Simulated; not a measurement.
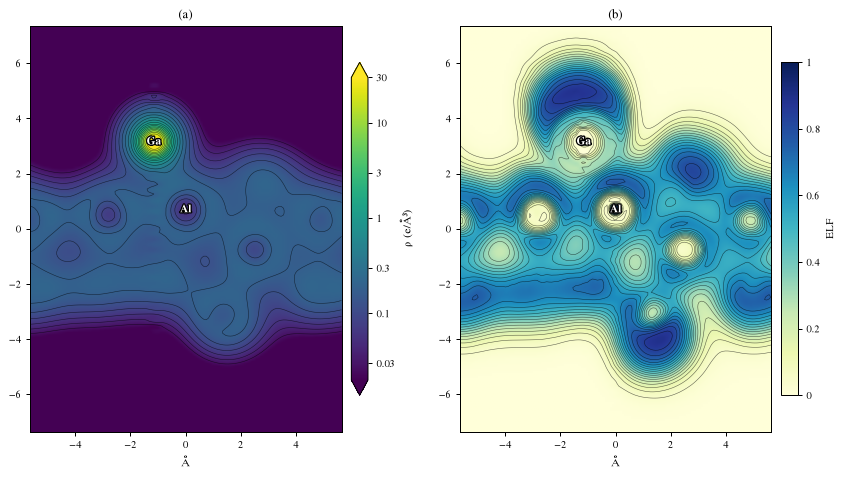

The picture shows: Al$_{18}$Ga (slab). (a) valence electron density; (b) electron localisation function on the (11̄0) plane of the calculation cell, a cut from vacuum to vacuum.

A point of a scan over the structure, not its minimum; not relaxed (largest force 0.3 eV/Å); PAW files of the earlier set (soft_1); the program warned that a starting moment wasn't kept; spin-polarised, but the moments vanished.

Computed with an electronic-structure code, DFT PBE, scalar-relativistic, plane waves, PAW.

The density is the valence pseudo-density of a PAW calculation; it isn't the true density close to the nuclei.

The calculation's input:

```
crystal:
  lattice:
    - [5.707086311, 0.0, 0.0]
    - [-1.4267715777, 9.7014842372, 0.0]
    - [0.0, 0.0, 21.7903703877]
  atoms:
    - { symbol: Al, position: [0.2662216041, 0.0648864163, 0.1835673249] }
    - { symbol: Al, position: [0.7662216041, 0.0648864163, 0.1835673249] }
    - { symbol: Al, position: [0.3354806058, 0.3419224231, 0.2292626115] }
    - { symbol: Al, position: [0.8354806058, 0.3419224231, 0.2292626115] }
    - { symbol: Al, position: [0.1493324061, 0.5973296244, 0.2384016687] }
    - { symbol: Al, position: [0.6493324061, 0.5973296244, 0.2384016687] }
    - { symbol: Al, position: [0.4631842064, 0.8527368258, 0.2475407261] }
    - { symbol: Al, position: [0.9631842064, 0.8527368258, 0.2475407261] }
    - { symbol: Al, position: [0.0319772075, 0.1277109158, 0.293713881] }
    - { symbol: Al, position: [0.5319772075, 0.1277109158, 0.293713881] }
    - { symbol: Al, position: [0.0997917578, 0.4042231245, 0.3452563316] }
    - { symbol: Al, position: [0.5997917578, 0.4042231245, 0.3452563316] }
    - { symbol: Al, position: [0.4144000538, 0.6596656467, 0.3524469378] }
    - { symbol: Al, position: [0.9144000538, 0.6596656467, 0.3524469378] }
    - { symbol: Al, position: [0.226307693, 0.9110819227, 0.3607551943] }
    - { symbol: Al, position: [0.726307693, 0.9110819227, 0.3607551943] }
    - { symbol: Al, position: [0.2962427187, 0.1814071959, 0.4034061942] }
    - { symbol: Al, position: [0.7962427187, 0.1814071959, 0.4034061942] }
    - { symbol: Ga, position: [0.6087427187, 0.8064071959, 0.4736206959], spin: 1.0 }
basis:
  ecutwfc: 420
kpoints:
  mp_grid: { grid: [5, 3, 1] }
hamiltonian:
  xc: pbe
  pseudopotentials: { kind: paw, paw: { folder: soft_1 } }
scf:
  occupations: { method: gaussian, width: 0.1 }
output:
  forces: true
  eigenvalues: true
  populations: true
  write_density: true
  write_potential: true
  elf: true
  volumetric_format: npy
magnetization:
  spin_polarized: true
efield:
  axis: 3
  dipole_correction: true
  ramp_width: 0.04
```

Command:

```sh
dft run input.yaml --threads 1 --pin off --max-ram 3072MiB --backend cpu --events-out ev --progress --plain --runs-dir out
```

What does the map show?

The section cuts through Al and Ga sites.
Atoms just off the plane (Al, 0.3 Å away) can leave unmarked features too.
Al–Ga (2.71 Å): ρ is about 0.24 e/Å³ halfway; the ELF is about 0.60 at the midpoint.
The density dies away to nearly zero in the vacuum.
The features right at Ga lie inside the PAW spheres, where the map follows smoothed inner orbitals and isn't to be read closely.

Run time: the PBE single point behind this (19 atoms in its input) needed 1.7 min on one thread of AMD EPYC 9R45 (Zen 5), with a peak memory of 1.7 GiB. The host was shared, so the time is rough. The program was a development build.
